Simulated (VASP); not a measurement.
# HfS2: band edges, masses and strain, part 10 of 10

Wanted: where the band edges of HfS2 lie, how heavy the carriers are and how strain moves the gap. The start is a computed cell from the Materials Project.

VASP 6.6.1, plane waves and PAW; the level of theory is named at each step.

So far, least gap on mesh and path (eV): step 3 (bands on a dense mesh) 1.17; step 8 (k-mesh 8×8×6, points per path segment 16) 1.17; step 10 (k-mesh 8×8×6, points per path segment 16, strain hydrostatic …) 1.12; step 18 (k-mesh 8×8×6, points per path segment 16, strain along y -0.5 %) 1.14; step 22 (k-mesh 8×8×6, points per path segment 16, strain along z -0.5 %) 1.15.

**24. Bands of the strained cell**

Level of this step: PBE; plane waves and PAW (Hf_pv, S) (VASP).

Contents of INCAR:

```
SYSTEM = HfS2
PREC = Accurate
ENCUT = 400
EDIFF = 1E-06
NELM = 100
ISMEAR = 0
SIGMA = 0.02
LREAL = .FALSE.
ALGO = Normal
GGA = PE
NBANDS = 24
LASPH = .TRUE.
LORBIT = 11
LWAVE = .FALSE.
LCHARG = .FALSE.
KPAR = 4
ISIF = 2
```

Contents of POSCAR:

```
HfS2
1.0
    3.6396640000      0.0000000000      0.0000000000
   -1.8198320000      3.1520420000      0.0000000000
    0.0000000000      0.0000000000      6.0858398100
Hf S
1 2
Direct
    0.0000000000      0.0000000000      0.0000000000
    0.6666670000      0.3333330000      0.7629930063
    0.3333330000      0.6666670000      0.2370069937
```

Contents of KPOINTS:

```
Automatic mesh
0
Gamma
8 8 6
0 0 0
```

Contents of KPOINTS_OPT:

```
Line mode
16
Line-mode
Reciprocal
  0.00000000   0.00000000   0.00000000 GAMMA
  0.50000000   0.00000000   0.00000000 M

  0.50000000   0.00000000   0.00000000 M
  0.33333333   0.33333333   0.00000000 K

  0.33333333   0.33333333   0.00000000 K
  0.00000000   0.00000000   0.00000000 GAMMA

  0.00000000   0.00000000   0.00000000 GAMMA
  0.00000000   0.00000000   0.50000000 A

  0.00000000   0.00000000   0.50000000 A
  0.50000000   0.00000000   0.50000000 L

  0.50000000   0.00000000   0.50000000 L
  0.33333333   0.33333333   0.50000000 H

  0.33333333   0.33333333   0.50000000 H
  0.00000000   0.00000000   0.50000000 A

  0.50000000   0.00000000   0.50000000 L
  0.50000000   0.00000000   0.00000000 M

  0.33333333   0.33333333   0.00000000 K
  0.33333333   0.33333333   0.50000000 H
```

PAW data sets: Hf_pv and S (PBE family, release 64).

Launch:

```
$ mpirun -np 4 vasp_std
```

What it wrote:

```text
[... set-up lines as in an earlier step ...]
 entering main loop
       N       E                     dE             d eps       ncg     rms          rms(c)
DAV:   1     0.798957850719E+02    0.79896E+02   -0.89871E+03  2408   0.659E+02
DAV:   2    -0.198100797225E+02   -0.99706E+02   -0.95507E+02  3024   0.180E+02
DAV:   3    -0.246970938469E+02   -0.48870E+01   -0.48643E+01  3136   0.340E+01
DAV:   4    -0.247561989157E+02   -0.59105E-01   -0.59096E-01  3008   0.443E+00
[...]
DAV:  12    -0.229124236865E+02   -0.96661E-05   -0.26843E-05  3040   0.240E-02    0.186E-02
DAV:  13    -0.229124270710E+02   -0.33845E-05   -0.57657E-06  3080   0.101E-02    0.565E-03
DAV:  14    -0.229124274989E+02   -0.42793E-06   -0.63307E-07  2632   0.379E-03
   1 F= -.22912427E+02 E0= -.22912427E+02  d E =-.201638E-20
 Start KPOINTS_OPT (optional k-point list driver)
k-point batch [1-50\144]
       N       E                     dE             ncg
DAV:   1    -0.489635955004E+04   -0.26927E+05     2400
DAV:   2    -0.961477278849E+04   -0.47184E+04     3144
DAV:   3    -0.983429355583E+04   -0.21952E+03     3160
DAV:   4    -0.983704485996E+04   -0.27513E+01     2960
DAV:   5    -0.983709955550E+04   -0.54696E-01     3312
DAV:   6    -0.983710094601E+04   -0.13905E-02     3064
DAV:   7    -0.983710098772E+04   -0.41707E-04     3296
DAV:   8    -0.983710098891E+04   -0.11941E-05     2216
DAV:   9    -0.983710098911E+04   -0.20057E-06     2344
[...]
k-point batch [101-144\144]
       N       E                     dE             ncg
DAV:   1     0.216137759020E+02   -0.31661E+05     2136
DAV:   2    -0.413431337228E+04   -0.41559E+04     2664
DAV:   3    -0.432857164823E+04   -0.19426E+03     2816
DAV:   4    -0.433098096656E+04   -0.24093E+01     2592
DAV:   5    -0.433102629932E+04   -0.45333E-01     2968
DAV:   6    -0.433102742853E+04   -0.11292E-02     2672
DAV:   7    -0.433102746204E+04   -0.33507E-04     2920
DAV:   8    -0.433102746298E+04   -0.93788E-06     1832
```

Wall time 38 s (4 MPI ranks of Intel Xeon Platinum 8488C (Sapphire Rapids), shared host); peak memory 0.87 GiB; 2.5 min of CPU time.

OUTCAR, selected parts (step 24):

```text
  Total        0.1646102      0.1646102      0.3966722      0.0000000      0.0000000      0.0000000
  in kB        3.7774036      3.7774049      9.1026640      0.0000000      0.0000000      0.0000000
  external PRESSURE =       5.5524908 kB  Pullay stress =       0.0000000 kB

 POSITION                                       TOTAL-FORCE (eV/Angst)
 -----------------------------------------------------------------------------------
      0.00000      0.00000      0.00000        -0.000000      0.000000      0.000000
      1.81983      1.05068      4.64345        -0.000000     -0.000000      0.000016
     -0.00000      2.10136      1.44239         0.000000      0.000000     -0.000016
 -----------------------------------------------------------------------------------
    total drift:                               -0.000000     -0.000000      0.000000

  FREE ENERGIE OF THE ION-ELECTRON SYSTEM (eV)
  ---------------------------------------------------
  free  energy   TOTEN  =       -22.9124274989 eV

  energy  without entropy=      -22.9124274989  energy(sigma->0) =      -22.91242750

[... 2 parts as in an earlier step ...]

[... 1 further part left out ...]
[key lines of the parts left out:]
E-fermi :   2.9268
```

Electronic bands along the path, in eV, zero at the valence-band top; v1 is the highest filled band, c1 the lowest empty one:

| point | v4 | v3 | v2 | v1 | c1 | c2 | c3 | c4 |
| --- | --- | --- | --- | --- | --- | --- | --- | --- |
| Γ | -2.66 | -0.06 | -0.01 | -0.01 | 2.06 | 2.06 | 2.69 | 5.51 |
| M | -2.37 | -2.36 | -1.72 | -1.18 | 1.33 | 4.10 | 4.13 | 6.34 |
| K | -3.39 | -2.00 | -2.00 | -1.60 | 2.68 | 3.75 | 3.75 | 5.73 |
| Γ | -2.66 | -0.06 | -0.01 | -0.01 | 2.06 | 2.06 | 2.69 | 5.51 |
| A | -2.63 | -1.58 | -0.10 | -0.10 | 2.04 | 2.04 | 2.94 | 5.86 |
| L | -2.48 | -2.25 | -1.01 | -0.90 | 1.19 | 4.09 | 4.16 | 5.88 |
| H | -3.53 | -1.99 | -1.74 | -1.74 | 2.83 | 3.46 | 3.46 | 6.25 |
| A | -2.63 | -1.58 | -0.10 | -0.10 | 2.04 | 2.04 | 2.94 | 5.86 |
| jump to L | -2.48 | -2.25 | -1.01 | -0.90 | 1.19 | 4.09 | 4.16 | 5.88 |
| M | -2.37 | -2.36 | -1.72 | -1.18 | 1.33 | 4.10 | 4.13 | 6.34 |
| jump to K | -3.39 | -2.00 | -2.00 | -1.60 | 2.68 | 3.75 | 3.75 | 5.73 |
| H | -3.53 | -1.99 | -1.74 | -1.74 | 2.83 | 3.46 | 3.46 | 6.25 |

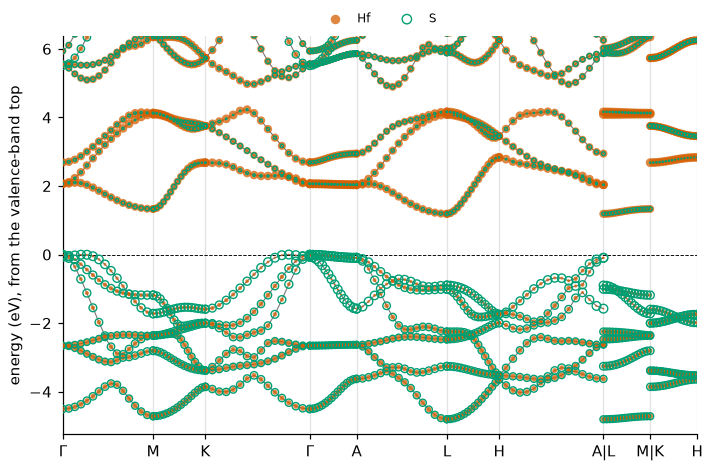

Electronic bands along the path; dots are coloured as in the legend, and their area grows with the weight.

Between step 8 and this run (strain along z 0.5 %) the value for the least gap on mesh and path moves from 1.17 eV to 1.19 eV.

**25. Deformation of the gap**

This step: gap under strain, PBE; plane waves and PAW (VASP 6.6.1).

The slopes are differences of the gaps above.

This step runs nothing: it gathers the runs above.

Linear strain along the axis, or along all three; slopes differ where strain splits an edge or moves it to another point. Gap under strain:

| strain | gap at -0.5 % (eV) | gap unstrained (eV) | gap at +0.5 % (eV) | slope under compression (eV per unit strain) | slope under tension (eV per unit strain) |
| --- | --- | --- | --- | --- | --- |
| hydrostatic | 1.121 | 1.169 | 1.216 | 9.64 | 9.44 |
| along x | 1.138 | 1.169 | 1.182 | 6.12 | 2.66 |
| along y | 1.142 | 1.169 | 1.176 | 5.4 | 1.44 |
| along z | 1.152 | 1.169 | 1.187 | 3.42 | 3.68 |

**26. Orbitals for bands with HSE06**

This step: PBE; plane waves and PAW (Hf_pv, S) (VASP 6.6.1).

The hybrid starts from PBE orbitals, which saves many expensive cycles.

Contents of INCAR:

```
SYSTEM = HfS2
PREC = Accurate
ENCUT = 400
EDIFF = 1E-05
NELM = 100
ISMEAR = 0
SIGMA = 0.02
LREAL = .FALSE.
ALGO = Normal
GGA = PE
NBANDS = 17
LASPH = .TRUE.
LORBIT = 11
LWAVE = .TRUE.
LCHARG = .FALSE.
KPAR = 4
```

Contents of POSCAR:

```
HfS2
1.0
    3.6396640000      0.0000000000      0.0000000000
   -1.8198320000      3.1520420000      0.0000000000
    0.0000000000      0.0000000000      6.0555620000
Hf S
1 2
Direct
    0.0000000000      0.0000000000      0.0000000000
    0.6666670000      0.3333330000      0.7618284402
    0.3333330000      0.6666670000      0.2381715598
```

Contents of KPOINTS:

```
Automatic mesh
0
Gamma
4 4 4
0 0 0
```

Launch:

```
$ mpirun -np 4 vasp_std
```

What it wrote:

```text
[... set-up lines as in an earlier step ...]
 entering main loop
       N       E                     dE             d eps       ncg     rms          rms(c)
DAV:   1     0.788379395114E+02    0.78838E+02   -0.96512E+03   450   0.925E+02
DAV:   2    -0.201246182731E+02   -0.98963E+02   -0.95205E+02   607   0.218E+02
DAV:   3    -0.246642971467E+02   -0.45397E+01   -0.45274E+01   553   0.422E+01
DAV:   4    -0.247222227694E+02   -0.57926E-01   -0.57904E-01   642   0.562E+00
DAV:   5    -0.247233634860E+02   -0.11407E-02   -0.11406E-02   594   0.716E-01    0.488E+01
DAV:   6    -0.229400735763E+02    0.17833E+01   -0.49387E+00   500   0.107E+01    0.369E+01
DAV:   7    -0.229080461093E+02    0.32027E-01   -0.18356E+00   572   0.779E+00    0.369E+00
DAV:   8    -0.228389065751E+02    0.69140E-01   -0.32313E-01   559   0.320E+00    0.181E+00
DAV:   9    -0.228359994914E+02    0.29071E-02   -0.28139E-02   586   0.102E+00    0.792E-01
DAV:  10    -0.228360998376E+02   -0.10035E-03   -0.30771E-03   562   0.295E-01    0.383E-01
DAV:  11    -0.228361759562E+02   -0.76119E-04   -0.15157E-04   536   0.860E-02    0.167E-01
DAV:  12    -0.228361762319E+02   -0.27574E-06   -0.24183E-05   456   0.278E-02
   1 F= -.22836176E+02 E0= -.22836176E+02  d E =-.181813E-18
 writing wavefunctions
```

The job ended after 6 s (4 MPI ranks; peak memory 0.6 GiB).

OUTCAR, selected parts (step 26):

```text
   k-points           NKPTS =     13   k-points in BZ     NKDIM =     13   number of bands    NBANDS=     17

   NELECT =      22.0000    total number of electrons

 E-fermi :   2.9840

 k-point     1 :       0.0000    0.0000    0.0000
  band No.  band energies     occupation
    ...
      7       0.1964      2.00000
      8       0.1964      2.00000
      9       2.8323      2.00000
     10       2.8654      2.00000
     11       2.8654      2.00000
     12       4.8979      0.00000
     13       4.8980      0.00000
     14       5.5203      0.00000
     15       8.3841      0.00000
     16       8.3991      0.00000
    ...

  Total        0.4300430      0.4300432      0.3651732     -0.0000000      0.0000000      0.0000000
  in kB        9.9177868      9.9177901      8.4217376     -0.0000000      0.0000000      0.0000000
  external PRESSURE =       9.4191048 kB  Pullay stress =       0.0000000 kB

 POSITION                                       TOTAL-FORCE (eV/Angst)
 -----------------------------------------------------------------------------------
      0.00000      0.00000      0.00000         0.000000      0.000000      0.000000
      1.81983      1.05068      4.61330         0.000000     -0.000000      0.027289
     -0.00000      2.10136      1.44226        -0.000000      0.000000     -0.027289
 -----------------------------------------------------------------------------------
    total drift:                                0.000000     -0.000000      0.000000

  FREE ENERGIE OF THE ION-ELECTRON SYSTEM (eV)
  ---------------------------------------------------
  free  energy   TOTEN  =       -22.8361762319 eV

  energy  without entropy=      -22.8361762319  energy(sigma->0) =      -22.83617623

[... 6 parts as in an earlier step ...]

[... 10 further parts left out ...]
```

A gap read on the k-mesh alone can miss the band edges.

Numbers from this step:

```yaml
scf_cycles: 12
bands: 17
irreducible_k_points: 13
free_energy_toten: -22.84 eV
fermi_energy: 2.984 eV
pressure: 0.9419 GPa
valence_top_at_k: 0, 0, 0
least_direct_gap_at_k: 0, 0.25, 0.25
gap_on_the_k_mesh: 1.161 eV
least_direct_gap_on_the_k_mesh: 1.924 eV
```

At this level the gap is 1.16 eV on the k-mesh of the self-consistent run, which can miss the band edges.

**27. Bands with HSE06**

This step: HSE06; plane waves and PAW (Hf_pv, S) (VASP 6.6.1).

A quarter of screened exact exchange corrects much of the semilocal gap error; its cost forces a coarser mesh.

Contents of INCAR:

```
SYSTEM = HfS2
PREC = Accurate
ENCUT = 400
EDIFF = 1E-06
NELM = 100
ISMEAR = 0
SIGMA = 0.02
LREAL = .FALSE.
ALGO = Normal
LHFCALC = .TRUE.
AEXX = 0.25
GGA = PE
HFSCREEN = 0.2
LASPH = .TRUE.
NBANDS = 17
PRECFOCK = Fast
LORBIT = 11
LWAVE = .FALSE.
LCHARG = .FALSE.
KPAR = 4
ISIF = 2
```

POSCAR is that of step 26.

KPOINTS is that of step 26.

KPOINTS_OPT, as its differences from that of step 24:

```diff
@@ -1,3 +1,3 @@
 Line mode
-16
+8
 Line-mode
```

The run starts from files that an earlier step left in the folder.

Launch:

```
$ mpirun -np 4 vasp_std
```

What it wrote:

```text
[banner, memory and clock lines left out]
running    4 mpi-ranks, on    1 nodes
 distrk:  each k-point on    1 cores,    4 groups
 distr:  one band on    1 cores,    1 groups

 POSCAR found type information on POSCAR HfS
 POSCAR found :  2 types and       3 ions
 LDA part: xc-table for (Slater+PW92), standard interpolation
 found WAVECAR, reading the header
 POSCAR, INCAR and KPOINTS ok, starting setup
 FFT: planning ... GRIDC
 FFT: planning ... GRID_SOFT
 FFT: planning ... GRID
 reading WAVECAR
 the WAVECAR file was read successfully
 initial charge from wavefunction
 entering main loop
       N       E                     dE             d eps       ncg     rms          rms(c)
DAV:   1    -0.269753786779E+02   -0.26975E+02   -0.61107E-01   482   0.436E+00    0.220E+00
DAV:   2    -0.269674149593E+02    0.79637E-02   -0.37316E-02   467   0.127E+00    0.171E+00
DAV:   3    -0.269656207258E+02    0.17942E-02   -0.15524E-02   481   0.703E-01    0.167E+00
DAV:   4    -0.269655441791E+02    0.76547E-04   -0.14667E-03   574   0.252E-01    0.113E+00
DAV:   5    -0.269653387340E+02    0.20545E-03   -0.42441E-04   564   0.106E-01    0.654E-01
DAV:   6    -0.269653276975E+02    0.11037E-04   -0.16047E-04   570   0.638E-02    0.360E-01
DAV:   7    -0.269653217665E+02    0.59310E-05   -0.12402E-05   566   0.234E-02    0.215E-01
DAV:   8    -0.269653201120E+02    0.16545E-05   -0.46860E-06   554   0.136E-02    0.135E-01
DAV:   9    -0.269653202045E+02   -0.92513E-07   -0.89598E-07   396   0.653E-03
   1 F= -.26965320E+02 E0= -.26965320E+02  d E =-.251666E-41
 Start KPOINTS_OPT (optional k-point list driver)
k-point batch [1-13\72]
       N       E                     dE             ncg
DAV:   1    -0.147295659361E+04   -0.76391E+04      466
DAV:   2    -0.285502266364E+04   -0.13821E+04      569
DAV:   3    -0.297057924987E+04   -0.11556E+03      569
DAV:   4    -0.297335122606E+04   -0.27720E+01      568
DAV:   5    -0.297339813159E+04   -0.46906E-01      585
DAV:   6    -0.297339934747E+04   -0.12159E-02      568
DAV:   7    -0.297339938424E+04   -0.36769E-04      560
DAV:   8    -0.297339938564E+04   -0.14087E-05      489
DAV:   9    -0.297339938575E+04   -0.10147E-06      457
[...]
k-point batch [66-72\72]
       N       E                     dE             ncg
DAV:   1     0.325882565998E+04   -0.60220E+04      246
DAV:   2     0.253663423566E+04   -0.72219E+03      302
DAV:   3     0.248561492706E+04   -0.51019E+02      338
DAV:   4     0.248465800191E+04   -0.95693E+00      305
DAV:   5     0.248464352612E+04   -0.14476E-01      313
DAV:   6     0.248464317558E+04   -0.35054E-03      303
DAV:   7     0.248464316531E+04   -0.10270E-04      303
DAV:   8     0.248464316496E+04   -0.34716E-06      246
```

It took 11 min on 4 MPI ranks; peak memory 1.1 GiB; 43 min of CPU time.

From OUTCAR (step 27):

```text
   k-points           NKPTS =     13   k-points in BZ     NKDIM =     64   number of bands    NBANDS=     17

   NELECT =      22.0000    total number of electrons

  exchange ACFDT corr.  =         0.00000000  see jH, gK, PRB 81, 115126

 E-fermi :   2.4670

 k-point     1 :       0.0000    0.0000    0.0000
  band No.  band energies     occupation
    ...
      7      -0.6827      2.00000
      8      -0.6827      2.00000
      9       2.2623      2.00000
     10       2.2796      2.00000
     11       2.2796      2.00000
     12       5.2679      0.00000
     13       5.2680      0.00000
     14       5.9702      0.00000
     15       8.8770      0.00000
     16       8.8770      0.00000
    ...

  Total       -0.2834594     -0.2834595     -0.3867514      0.0000000      0.0000000     -0.0000000
  in kB       -6.5372291     -6.5372312     -8.9193806      0.0000000      0.0000000     -0.0000000
  external PRESSURE =      -7.3312803 kB  Pullay stress =       0.0000000 kB

 POSITION                                       TOTAL-FORCE (eV/Angst)
 -----------------------------------------------------------------------------------
      0.00000      0.00000      0.00000        -0.000000      0.000000      0.000000
      1.81983      1.05068      4.61330        -0.000000      0.000000      0.270674
     -0.00000      2.10136      1.44226         0.000000     -0.000000     -0.270674
 -----------------------------------------------------------------------------------
    total drift:                               -0.000001      0.000000      0.000001

  FREE ENERGIE OF THE ION-ELECTRON SYSTEM (eV)
  ---------------------------------------------------
  free  energy   TOTEN  =       -26.9653202045 eV

  energy  without entropy=      -26.9653202045  energy(sigma->0) =      -26.96532020

[... 7 parts as in an earlier step ...]

[... 9 further parts left out ...]
```

The k-mesh is coarse for exact exchange; levels may shift by about 0.1 eV on a finer one. The PAW data sets were made with PBE, which is usual practice but a small mismatch for other functionals.

This step gave:

- SCF cycles: 9
- free energy (TOTEN): -26.97 eV
- Fermi energy: 2.467 eV
- pressure: -0.7331 GPa
- least gap on mesh and path: 1.982 eV
- least direct gap on mesh and path: 2.861 eV
- valence top at k: 0.04762, 0.04762, 0

The electronic bands at the labelled points (eV, zero at the valence-band top; v1 is the highest filled band, c1 the lowest empty one):

| point | v4 | v3 | v2 | v1 | c1 | c2 | c3 | c4 |
| --- | --- | --- | --- | --- | --- | --- | --- | --- |
| Γ | -2.99 | -0.04 | -0.03 | -0.03 | 2.96 | 2.96 | 3.66 | 6.57 |
| M | -2.67 | -2.59 | -1.95 | -1.38 | 2.12 | 5.19 | 5.20 | 7.44 |
| K | -3.77 | -2.25 | -2.25 | -1.84 | 3.61 | 4.79 | 4.79 | 6.75 |
| Γ | -2.99 | -0.04 | -0.03 | -0.03 | 2.96 | 2.96 | 3.66 | 6.57 |
| A | -2.96 | -1.74 | -0.13 | -0.13 | 2.93 | 2.93 | 3.94 | 6.92 |
| L | -2.80 | -2.50 | -1.18 | -1.02 | 1.98 | 5.17 | 5.26 | 6.80 |
| H | -3.94 | -2.28 | -1.95 | -1.95 | 3.81 | 4.47 | 4.47 | 7.29 |
| A | -2.96 | -1.74 | -0.13 | -0.13 | 2.93 | 2.93 | 3.94 | 6.92 |
| jump to L | -2.80 | -2.50 | -1.18 | -1.02 | 1.98 | 5.17 | 5.26 | 6.80 |
| M | -2.67 | -2.59 | -1.95 | -1.38 | 2.12 | 5.19 | 5.20 | 7.44 |
| jump to K | -3.77 | -2.25 | -2.25 | -1.84 | 3.61 | 4.79 | 4.79 | 6.75 |
| H | -3.94 | -2.28 | -1.95 | -1.95 | 3.81 | 4.47 | 4.47 | 7.29 |

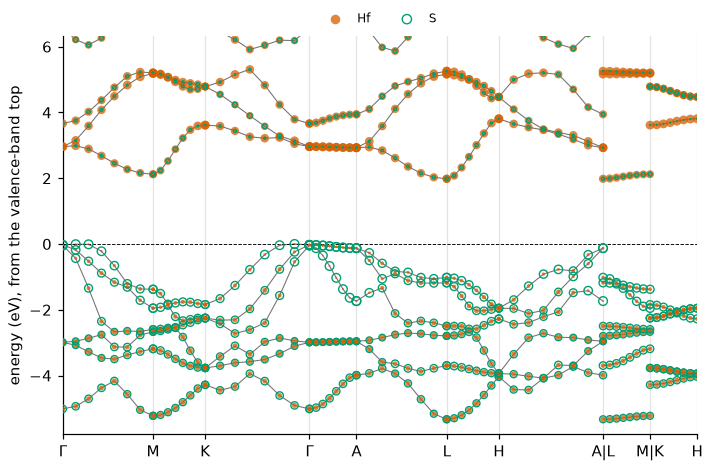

Electronic bands along the path; dots are coloured as in the legend, and their area grows with the weight.

Force by atom:

| atom | x (eV/Å) | y (eV/Å) | z (eV/Å) | size |
| --- | --- | --- | --- | --- |
| Hf1 | 0.000 | 0.000 | 0.000 | 0.000 |
| S2 | 0.000 | 0.000 | 0.271 | 0.271 |
| S3 | 0.000 | 0.000 | -0.271 | 0.271 |

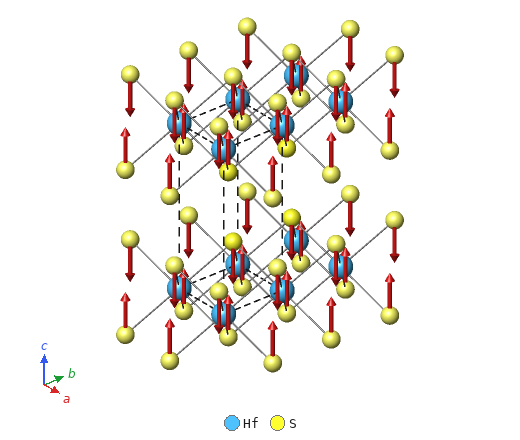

Force as arrows, the longest 0.271 eV/Å. 1×2×1 cells are drawn. Some periodic images of atoms are drawn too.

**28. Results**

| Item | Value |
| --- | --- |
| gap, PBE | 1.17 eV |
| gap with spin-orbit coupling | 1.11 eV |
| gap, HSE06 without spin-orbit coupling | 1.98 eV |
| electron masses, over edge bands and x, y, z, with spin-orbit coupling | 0.33 to 1.8 electron masses |
| hole masses, over edge bands and x, y, z, with spin-orbit coupling | 0.25 to 4.3 electron masses |
| mean electronic dielectric constant | 8.07 |

In words: In this P-3m1 structure, which need not be the stable phase, the PBE gap is 1.17 eV and indirect; the smallest direct gap is 1.94 eV. Spin-orbit coupling changes the gap by -0.06 eV. HSE06, on a coarser mesh, gives 1.98 eV, 0.81 eV more. The two step lengths give masses within 4 % of each other, so the edges are near parabolic along x, y and z; other directions were not tested. An edge lies off the Cartesian axes of reciprocal space, where x, y and z need not be principal axes, so masses along them can mix longitudinal and transverse values. Stretching all axes by 0.5 % moves the gap by +47 meV. Where a small direct gap sets a mass, a semilocal functional that makes the gap too small makes the mass too light; phonons, excitons and temperature are left out.

[Lines on the potential files, build, host, timing and source positions are cut from VASP's logs without a mark.]

[Logs are printed without paths, hosts, clocks, repeated set-up lines and the standing remarks that a program may print on its own settings, such as how far it seeks lower states.]

[Hosts, paths, dates, database ids (printed as entryN), source tags and the programs' standing remarks are cut or masked in the printed files.]

[In band tables of VASP the shares of atoms and orbitals are scaled to a sum of 1 inside the atoms' spheres.]
